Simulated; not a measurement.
Run report: AlH2SBrF2, geometry relaxation

AlH2SBrF2, computed with RKS PBE0-D4/def2-SVP.

The input holds or restrains some coordinates. Figures and captions count atoms from 1; the log counts them from 0 in places.

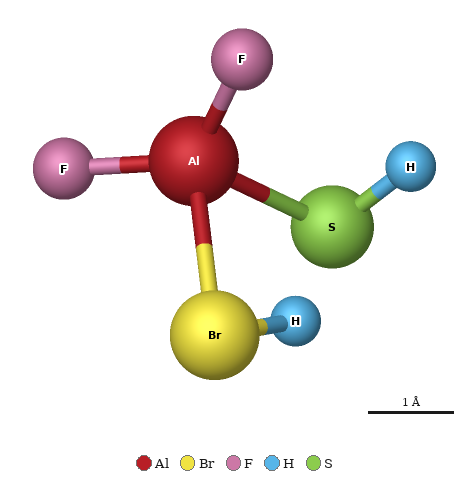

**Figure 1.** The structure as given in the input (ball-and-stick view, seen at a tilt). Sticks mark near contacts. Bond lengths as drawn: Al–Br 2.54 Å, Al–F 1.64 to 1.65 Å, Al–S 2.28 Å, Br–H 1.59 Å and H–S 1.33 Å.

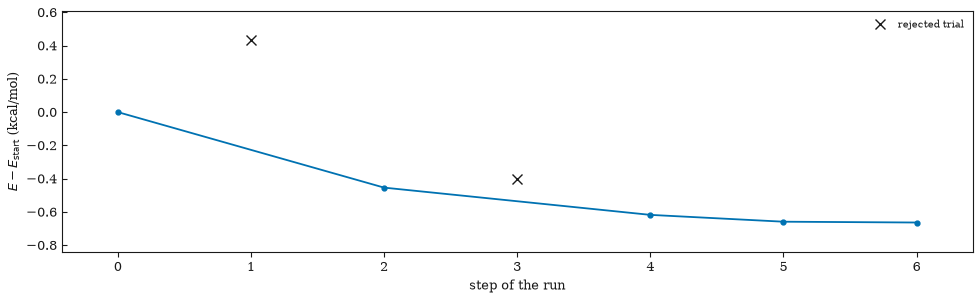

**Figure 2.** Progress of the restrained relaxation, step by step (the first geometry is step 0 here and step 1 in the log).

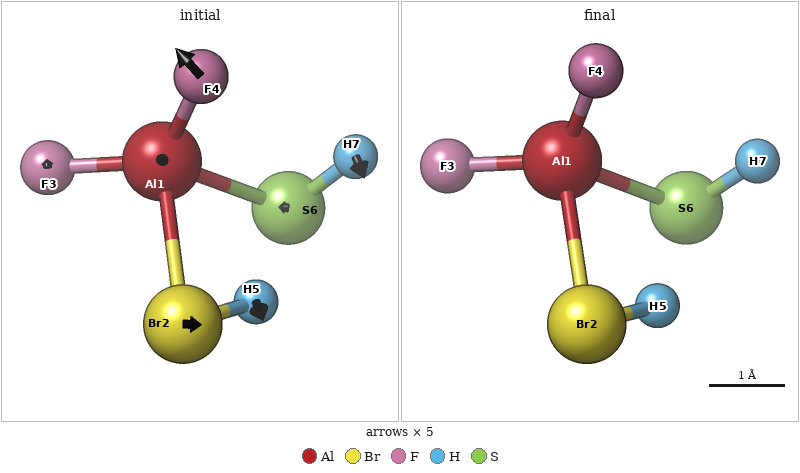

**Figure 3.** Before (left) and after (right) the restrained relaxation, at one scale (ball-and-stick view, seen at a tilt). The black arrows give the displacements, magnified 5 times. The energy falls by 0.66 kcal/mol in 6 geometry steps. Largest force component: 0.61 eV/Å at the start, 0.006 eV/Å at the end. The line search rejected the trial steps at points 1, 3 (counted from 0) and went back. The largest move after the best rigid fit is that of F4, 0.10 Å. Largest moves by element: F 0.10 Å, H 0.07 Å, Br 0.05 Å, Al 0.03 Å, S 0.03 Å. Distances before and after: S6–H7 1.332 → 1.354 Å, Al1–F3 1.639 → 1.656 Å, Al1–F4 1.645 → 1.658 Å. Among the angles that change: F3–Al1–F4 124.6° → 121.6°, Br2–Al1–F4 102.9° → 105.9°, F4–Al1–S6 110.6° → 113.6°. (Atoms are counted from 1 in the order of the input.)

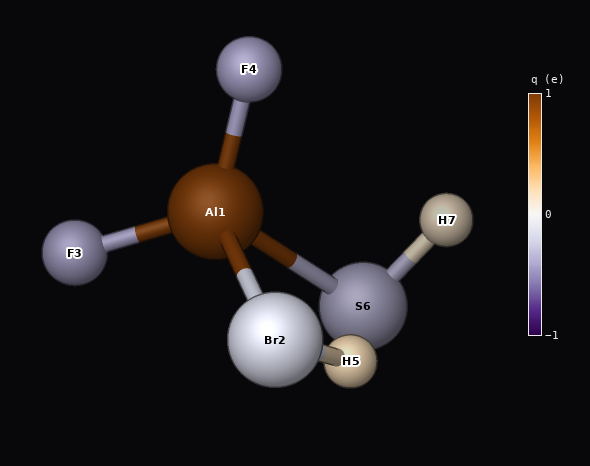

**Figure 4.** Mulliken charges, as the colour of each atom (ball-and-stick view, seen at a tilt; atoms are numbered from 1 in the order of the input; Mulliken charges depend strongly on the basis). By element: Al +0.97, Br −0.18, F −0.40, H +0.13 to +0.19 and S −0.32 e.

These pictures come from the run below.

**Input**
```yaml
crystal:
  periodic: [false, false, false]
  atoms:
    - {symbol: Al, position_ang: [-0.818100, -0.103900, -0.225000]}
    - {symbol: Br, position_ang: [0.692700, -1.939500, 0.663800]}
    - {symbol: F, position_ang: [-1.577600, -0.796100, -1.502300]}
    - {symbol: F, position_ang: [-1.574900, 0.438700, 1.131300]}
    - {symbol: H, position_ang: [1.355300, -0.585300, 0.146100]}
    - {symbol: S, position_ang: [1.014000, 1.167500, -0.685400]}
    - {symbol: H, position_ang: [0.908700, 1.818400, 0.471600]}
basis:
  gaussian: {orbitals: def2-SVP}
hamiltonian: {xc: pbe0, dispersion: d4}
relax: {f_tol: 0.04, max_steps: 150, escape_saddle: false, constraints: [{distance: [0, 5]}, {distance: [1, 4]}, {distance: [0, 1]}, {distance: [4, 5]}]}
```

Launch command:
```bash
dft run in.yaml --threads 8 --pin off --events-out ev --progress --plain --max-ram 19148MiB
```

**Output**
```
Functional definition: PBE0
  name "PBE0"
  cite "Adamo & Barone, J. Chem. Phys. 110, 6158 (1999) doi:10.1063/1.478522"
  cite "Perdew, Burke & Ernzerhof, Phys. Rev. Lett. 77, 3865 (1996) doi:10.1103/PhysRevLett.77.3865"
  parent pbe
  parameter a = 0.25
  parameter kappa = 0.804
  parameter beta = 0.06672455060314922
  exchange = (1 - a)*pbe_x(kappa = kappa, mu = beta*pi^2/3) + a*exact_x
  correlation = pbe_c(beta = beta)
1053 factors; integrals over basis functions are off by at most 3.1e-4 eV
mean field evaluation 1: about -92908.4362 eV, gradient 4.8e1 eV
mean field evaluation 2: about -92903.0739 eV, gradient 7.7e1 eV
mean field evaluation 4: about -92912.0901 eV, gradient 1.4e0 eV
mean field evaluation 8: about -92912.1100 eV, gradient 1.7e-2 eV
mean field -92912.11002513 eV, -3414.4570653336 hartree, gradient 2.0e-5 eV, S^2 0.000000; 0 other end points of the search recorded, 0 dependent functions left out
the calculation of the forces begins
reference -92912.11005397 eV, -3414.4570663931 hartree; 42, 42 occupied and 64, 64 virtual orbitals, 1053 factors
relax step   1: F+E_penalty+E_count = -92912.27946071 eV  Δ(F+E_penalty+E_count) = +0.000e0 eV  max|allowed force component| = 6.101e-1 eV/Å  Δτ_max = 0.0000 Å  (25 SCF iters, accepted)
  distance Al 0 - S 5 held at 2.277063 Å   reaction = +3.3955e-1 eV/Å
  distance Br 1 - H 4 held at 1.594023 Å   reaction = +2.3657e-1 eV/Å
  distance Al 0 - Br 1 held at 2.538092 Å   reaction = +2.3707e-1 eV/Å
  distance H 4 - S 5 held at 1.969819 Å   reaction = +2.7943e-1 eV/Å
these checks for a lower state are left out or cut short: starts, cluster_reference, orbital_swaps, neighbouring_geometries, increment
1053 factors; integrals over basis functions are off by at most 2.9e-4 eV
mean field evaluation 16: about -92911.9145 eV, gradient 8.7e0 eV
mean field -92912.09204811 eV, -3414.4564046901 hartree, gradient 9.1e-6 eV, S^2 0.000000; 0 other end points of the search recorded, 0 dependent functions left out
the calculation of the forces begins
reference -92912.09207703 eV, -3414.4564057530 hartree; 42, 42 occupied and 64, 64 virtual orbitals, 1053 factors
relax step   2: F+E_penalty+E_count = -92912.26066043 eV  Δ(F+E_penalty+E_count) = +1.880e-2 eV  max|allowed force component| = 2.898e-1 eV/Å  Δτ_max = 0.1170 Å  (28 SCF iters, rejected (line search))
  distance Al 0 - S 5 held at 2.277063 Å   reaction = +1.9592e-1 eV/Å
  distance Br 1 - H 4 held at 1.594023 Å   reaction = +1.5977e-1 eV/Å
  distance Al 0 - Br 1 held at 2.538092 Å   reaction = -3.3799e-2 eV/Å
  distance H 4 - S 5 held at 1.969819 Å   reaction = +4.6171e-1 eV/Å
these checks for a lower state are left out or cut short: starts, cluster_reference, orbital_swaps, neighbouring_geometries, increment
1053 factors; integrals over basis functions are off by at most 3.1e-4 eV
mean field -92912.13018714 eV, -3414.4578062736 hartree, gradient 9.6e-6 eV, S^2 0.000000; 0 other end points of the search recorded, 0 dependent functions left out
the calculation of the forces begins
reference -92912.13021604 eV, -3414.4578073357 hartree; 42, 42 occupied and 64, 64 virtual orbitals, 1053 factors
relax step   3: F+E_penalty+E_count = -92912.29914955 eV  Δ(F+E_penalty+E_count) = -1.969e-2 eV  max|allowed force component| = 2.559e-1 eV/Å  Δτ_max = 0.0572 Å  (28 SCF iters, accepted)
  distance Al 0 - S 5 held at 2.277063 Å   reaction = +2.4417e-1 eV/Å
  distance Br 1 - H 4 held at 1.594023 Å   reaction = +2.1484e-1 eV/Å
  distance Al 0 - Br 1 held at 2.538092 Å   reaction = +1.2612e-1 eV/Å
  distance H 4 - S 5 held at 1.969819 Å   reaction = +3.6167e-1 eV/Å
these checks for a lower state are left out or cut short: starts, cluster_reference, orbital_swaps, neighbouring_geometries, increment
1053 factors; integrals over basis functions are off by at most 3.1e-4 eV
mean field evaluation 32: about -92912.1282 eV, gradient 1.1e-1 eV
mean field -92912.12824843 eV, -3414.4577350274 hartree, gradient 1.0e-5 eV, S^2 0.000000; 0 other end points of the search recorded, 0 dependent functions left out
the calculation of the forces begins
reference -92912.12827715 eV, -3414.4577360827 hartree; 42, 42 occupied and 64, 64 virtual orbitals, 1053 factors
relax step   4: F+E_penalty+E_count = -92912.29691766 eV  Δ(F+E_penalty+E_count) = +2.232e-3 eV  max|allowed force component| = 2.860e-1 eV/Å  Δτ_max = 0.0468 Å  (29 SCF iters, rejected (line search))
  distance Al 0 - S 5 held at 2.277063 Å   reaction = +3.8749e-2 eV/Å
  distance Br 1 - H 4 held at 1.594023 Å   reaction = +3.2336e-1 eV/Å
  distance Al 0 - Br 1 held at 2.538092 Å   reaction = -3.2697e-3 eV/Å
  distance H 4 - S 5 held at 1.969819 Å   reaction = +4.0323e-1 eV/Å
these checks for a lower state are left out or cut short: starts, cluster_reference, orbital_swaps, neighbouring_geometries, increment
1053 factors; integrals over basis functions are off by at most 3.1e-4 eV
mean field -92912.13745710 eV, -3414.4580734398 hartree, gradient 1.0e-5 eV, S^2 0.000000; 0 other end points of the search recorded, 0 dependent functions left out
the calculation of the forces begins
reference -92912.13748595 eV, -3414.4580744998 hartree; 42, 42 occupied and 64, 64 virtual orbitals, 1053 factors
relax step   5: F+E_penalty+E_count = -92912.30625516 eV  Δ(F+E_penalty+E_count) = -7.106e-3 eV  max|allowed force component| = 1.272e-1 eV/Å  Δτ_max = 0.0232 Å  (29 SCF iters, accepted)
  distance Al 0 - S 5 held at 2.277063 Å   reaction = +1.2271e-1 eV/Å
  distance Br 1 - H 4 held at 1.594023 Å   reaction = +2.7405e-1 eV/Å
  distance Al 0 - Br 1 held at 2.538092 Å   reaction = +6.4557e-2 eV/Å
  distance H 4 - S 5 held at 1.969819 Å   reaction = +3.7199e-1 eV/Å
these checks for a lower state are left out or cut short: starts, cluster_reference, orbital_swaps, neighbouring_geometries, increment
1053 factors; integrals over basis functions are off by at most 3.1e-4 eV
mean field -92912.13939253 eV, -3414.4581445653 hartree, gradient 1.0e-5 eV, S^2 0.000000; 0 other end points of the search recorded, 0 dependent functions left out
the calculation of the forces begins
reference -92912.13942142 eV, -3414.4581456272 hartree; 42, 42 occupied and 64, 64 virtual orbitals, 1053 factors
relax step   6: F+E_penalty+E_count = -92912.30803616 eV  Δ(F+E_penalty+E_count) = -1.781e-3 eV  max|allowed force component| = 4.141e-2 eV/Å  Δτ_max = 0.0362 Å  (28 SCF iters, accepted)
  distance Al 0 - S 5 held at 2.277063 Å   reaction = +7.7901e-2 eV/Å
  distance Br 1 - H 4 held at 1.594023 Å   reaction = +2.8732e-1 eV/Å
  distance Al 0 - Br 1 held at 2.538092 Å   reaction = +5.3206e-2 eV/Å
  distance H 4 - S 5 held at 1.969819 Å   reaction = +3.6974e-1 eV/Å
these checks for a lower state are left out or cut short: starts, cluster_reference, orbital_swaps, neighbouring_geometries, increment
1053 factors; integrals over basis functions are off by at most 3.1e-4 eV
mean field -92912.13954795 eV, -3414.4581502769 hartree, gradient 1.0e-5 eV, S^2 0.000000; 0 other end points of the search recorded, 0 dependent functions left out
the calculation of the forces begins
reference -92912.13957684 eV, -3414.4581513388 hartree; 42, 42 occupied and 64, 64 virtual orbitals, 1053 factors
relax step   7: F+E_penalty+E_count = -92912.30824772 eV  Δ(F+E_penalty+E_count) = -2.116e-4 eV  max|allowed force component| = 6.012e-3 eV/Å  Δτ_max = 0.0129 Å  (28 SCF iters, accepted)
  distance Al 0 - S 5 held at 2.277063 Å   reaction = +9.2662e-2 eV/Å
  distance Br 1 - H 4 held at 1.594023 Å   reaction = +2.8683e-1 eV/Å
  distance Al 0 - Br 1 held at 2.538092 Å   reaction = +5.9624e-2 eV/Å
  distance H 4 - S 5 held at 1.969819 Å   reaction = +3.6595e-1 eV/Å
1053 factors; integrals over basis functions are off by at most 3.1e-4 eV
mean field evaluation 64: about -92912.1240 eV, gradient 3.2e-1 eV
mean field -92912.13954795 eV, -3414.4581502769 hartree, gradient 1.0e-5 eV, S^2 0.000000; 1 other end points of the search recorded, 0 dependent functions left out
the calculation of the forces begins
reference -92912.13957684 eV, -3414.4581513388 hartree; 42, 42 occupied and 64, 64 virtual orbitals, 1053 factors
Total energy: -92912.30827661 eV, -3414.4643509410 hartree
Atom 0 at    -0.829429    -0.108500    -0.199093 Å, force     0.111412     0.005677    -0.002511 eV/Å
Atom 1 at     0.727463    -1.907568     0.684850 Å, force     0.088219     0.277890    -0.124083 eV/Å
Atom 2 at    -1.594600    -0.778220    -1.505921 Å, force     0.000905    -0.000889    -0.003557 eV/Å
Atom 3 at    -1.677042     0.443642     1.114364 Å, force    -0.002339     0.003042     0.006012 eV/Å
Atom 4 at     1.414757    -0.587877     0.113053 Å, force    -0.203397     0.086827    -0.047670 eV/Å
Atom 5 at     0.996370     1.155393    -0.703126 Å, force     0.002277    -0.375716     0.170950 eV/Å
Atom 6 at     0.962581     1.782930     0.495973 Å, force     0.002924     0.003169     0.000860 eV/Å
Dipole moment:     0.531059     0.027384     0.229579 e Å
```

**Trajectory as extended XYZ (Å, eV, eV/Å), 7 frames, from step=1 to step=7**
```
7
Properties=species:S:1:pos:R:3:forces:R:3 step=1 energy=-92912.27946
Al   -0.8181   -0.1039   -0.2250    0.6064   0.0430   0.1718
Br    0.6927   -1.9395    0.6638    0.1348   0.3203  -0.1370
F    -1.5776   -0.7961   -1.5023   -0.2928  -0.1326  -0.4153
F    -1.5749    0.4387    1.1313   -0.3172   0.1648   0.2795
H     1.3553   -0.5853    0.1461   -0.0749   0.0462  -0.0211
S     1.0140    1.1675   -0.6854   -0.0180  -0.7123  -0.4234
H     0.9087    1.8184    0.4716   -0.0383   0.2706   0.5456
7
Properties=species:S:1:pos:R:3:forces:R:3 step=2 energy=-92912.26066 accepted=F
Al   -0.8405   -0.1671   -0.1760    0.2644   0.4235  -0.1283
Br    0.7757   -1.9337    0.6661   -0.0855   0.1589  -0.0310
F    -1.6145   -0.7123   -1.5331   -0.0796  -0.2338   0.0866
F    -1.6474    0.5250    1.0998   -0.0345  -0.2658   0.0474
H     1.4705   -0.5930    0.1554   -0.3096   0.2635  -0.1966
S     0.9703    1.1132   -0.6924    0.2329  -0.4720   0.0423
H     0.8860    1.7678    0.4802    0.0119   0.1257   0.1795
7
Properties=species:S:1:pos:R:3:forces:R:3 step=3 energy=-92912.29915
Al   -0.8290   -0.1296   -0.2010    0.4176   0.1674   0.0429
Br    0.7296   -1.9354    0.6662    0.0350   0.2690  -0.0940
F    -1.5928   -0.7607   -1.5166   -0.1739  -0.1510  -0.1716
F    -1.6215    0.4696    1.1192   -0.1648  -0.0176   0.1495
H     1.4065   -0.5882    0.1485   -0.1789   0.1357  -0.1053
S     0.9932    1.1441   -0.6933    0.0727  -0.5212  -0.0486
H     0.9141    1.8001    0.4772   -0.0078   0.1176   0.2272
7
Properties=species:S:1:pos:R:3:forces:R:3 step=4 energy=-92912.29692 accepted=F
Al   -0.8081   -0.1004   -0.1970   -0.1458  -0.1333  -0.2463
Br    0.7271   -1.9213    0.6801    0.0769   0.3063  -0.1345
F    -1.5945   -0.7692   -1.5066    0.1484   0.1367   0.2860
F    -1.6436    0.4681    1.1249    0.1019  -0.0498  -0.1413
H     1.4139   -0.5989    0.1142   -0.1645   0.0960  -0.0094
S     1.0258    1.1517   -0.7014   -0.1202  -0.5007   0.0519
H     0.8795    1.7699    0.4859    0.1034   0.1447   0.1937
7
Properties=species:S:1:pos:R:3:forces:R:3 step=5 energy=-92912.30626
Al   -0.8257   -0.1144   -0.2026    0.1498   0.0223  -0.0375
Br    0.7256   -1.9238    0.6700    0.0734   0.2828  -0.1025
F    -1.5971   -0.7728   -1.5123   -0.0148   0.0029   0.0407
F    -1.6420    0.4593    1.1220   -0.0334  -0.0303  -0.0128
H     1.4125   -0.5877    0.1372   -0.1947   0.0929  -0.0781
S     1.0030    1.1484   -0.6985    0.0030  -0.4484   0.0631
H     0.9239    1.7909    0.4844    0.0166   0.0779   0.1272
7
Properties=species:S:1:pos:R:3:forces:R:3 step=6 energy=-92912.30804
Al   -0.8289   -0.1115   -0.2005    0.0850   0.0094  -0.0020
Br    0.7254   -1.9151    0.6787    0.0833   0.2850  -0.1182
F    -1.5956   -0.7791   -1.5095    0.0177   0.0218   0.0414
F    -1.6678    0.4450    1.1182    0.0029  -0.0183  -0.0290
H     1.4106   -0.5875    0.1227   -0.1936   0.0858  -0.0582
S     0.9972    1.1536   -0.7006    0.0111  -0.3784   0.1596
H     0.9593    1.7944    0.4911   -0.0064  -0.0052   0.0064
7
Properties=species:S:1:pos:R:3:forces:R:3 step=7 energy=-92912.30825
Al   -0.8294   -0.1085   -0.1991    0.1114   0.0057  -0.0025
Br    0.7275   -1.9076    0.6848    0.0882   0.2779  -0.1241
F    -1.5946   -0.7782   -1.5059    0.0009  -0.0009  -0.0036
F    -1.6770    0.4436    1.1144   -0.0023   0.0030   0.0060
H     1.4148   -0.5879    0.1131   -0.2034   0.0868  -0.0477
S     0.9964    1.1554   -0.7031    0.0023  -0.3757   0.1709
H     0.9626    1.7829    0.4960    0.0029   0.0032   0.0009
```

**Results in brief**

| quantity | value |
| --- | --- |
| outcome | converged under the restraints of the input |
| total energy | −92912.3083 eV |
| mean-field energy | −92912.1396 eV |
| dispersion energy | −0.1687 eV |
| SCF solution under orbital rotations | stable |
| largest force (length of the vector) at the end, held atoms and coordinates included | 0.413 eV/Å |
| dipole moment | 2.78 D |
| hardware | 8 threads of Intel Xeon, 31 GiB of memory available, shared host |
| wall time | 6.5 s (CPU time 37 s) |
| peak memory | 0.29 GiB |
